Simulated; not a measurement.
# Li₃Bi: electron bands

Li₃Bi (space group Fm3̄m, No. 225); a = 6.691 Å. The bands below were taken from an LDA calculation by the program (a plane-wave cutoff of 420 eV and 6 × 6 × 6 k-points). Dots are the computed points. Zero is the top of the valence band.

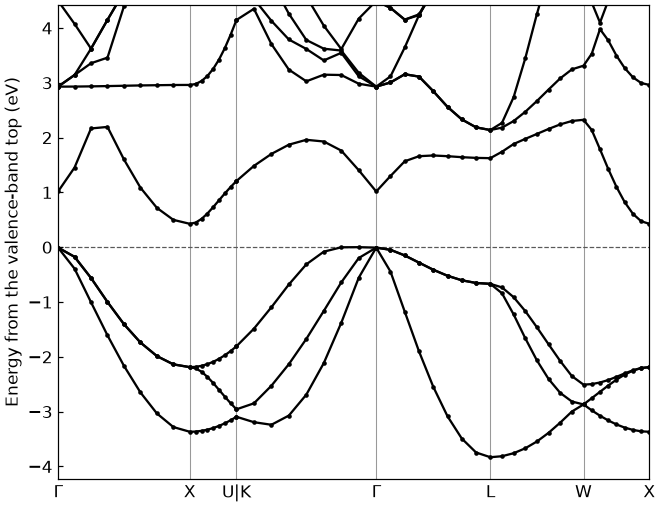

Along this path the valence-band top lies between Γ and K (about 12 % of the way from Γ) and the conduction-band bottom at X. The gap between them is 0.43 eV and indirect; the smallest vertical gap is 1.02 eV, at Γ. The uppermost set of filled bands, three in number, spans 3.8 eV on these lines. No spin–orbit coupling is included, which for Bi changes the bands noticeably. Whether Li₃Bi takes this structure at room conditions isn't tested here.

| point | highest filled (eV) | lowest empty (eV) | difference (eV) |
| --- | --- | --- | --- |
| Γ | −0.01 | 1.02 | 1.02 |
| X | −2.19 | 0.43 | 2.62 |
| U | −1.81 | 1.21 | 3.02 |
| K | −1.81 | 1.21 | 3.02 |
| L | −0.67 | 1.62 | 2.29 |
| W | −2.51 | 2.32 | 4.83 |

Cost of the run (SCF, states at listed k-points, bands and DOS, LDA, Li3Bi, 4 atoms, k-mesh 6×6×6, cutoff 420 eV, dense mesh 10×10×10): 2.9 s of wall time on 4 threads of Intel Xeon Platinum 8488C (Sapphire Rapids), shared host.
